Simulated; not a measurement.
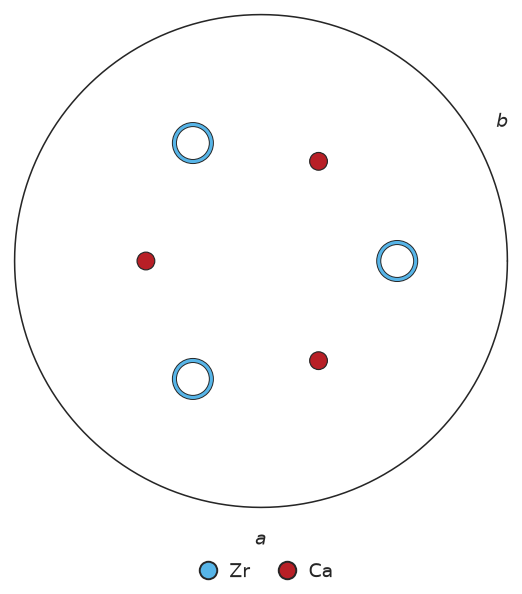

Crystal: CaZrN2, the input geometry of an electronic-structure calculation (not necessarily at equilibrium). Directions from one nitrogen atom at (0, 0, 0.238) to its bonded neighbours, in stereographic projection down c (filled: above the plane of the page or in it, open: below). Geometry calculated from the standardised cell; symmetry tolerance 0.002 Å.

Neighbours are counted up to 2.89 Å for Zr, 3.01 Å for Ca.

```cif
data_structure
_symmetry_space_group_name_H-M 'P 1'
_symmetry_Int_Tables_number 1
_cell_length_a 3.3142
_cell_length_b 3.3142
_cell_length_c 16.8201
_cell_angle_alpha 90.000
_cell_angle_beta 90.000
_cell_angle_gamma 120.000
_cell_volume 160.00
loop_
_atom_site_label
_atom_site_type_symbol
_atom_site_fract_x
_atom_site_fract_y
_atom_site_fract_z
_atom_site_occupancy
Ca1 Ca 0.00000 0.00000 0.00000 1
Zr1 Zr 0.33333 0.66667 0.16667 1
N1 N 0.00000 0.00000 0.23812 1
N2 N 0.66667 0.33333 0.09521 1
Ca2 Ca 0.66667 0.33333 0.33333 1
Zr2 Zr 0.00000 0.00000 0.50000 1
N3 N 0.66667 0.33333 0.57146 1
N4 N 0.33333 0.66667 0.42854 1
Ca3 Ca 0.33333 0.66667 0.66667 1
Zr3 Zr 0.66667 0.33333 0.83333 1
N5 N 0.33333 0.66667 0.90479 1
N6 N 0.00000 0.00000 0.76188 1
```

**How many neighbours are there, and at what angles?**

6: 3 Zr at 2.26 Å, 3 Ca at 2.50 Å. Angles between bonds: 83° (3×), 91° (6×), 94° (3×), 172° (3×).

**What is the site's symmetry in the crystal?**

Point group 3m (C3v), order 6: one threefold axis, three mirror planes. In R-3m, No. 166, hexagonal axes this is Wyckoff position 6c.

Time and hardware: the PBEsol single point behind this (16 atoms in its input) needed 3.4 s (wall time) on 4 threads (processor not recorded). The command was `dft run input.yaml --threads 4 --pin off --max-ram 5120MiB --backend cpu --events-out ev --progress --plain --runs-dir out`. The program was a development build.
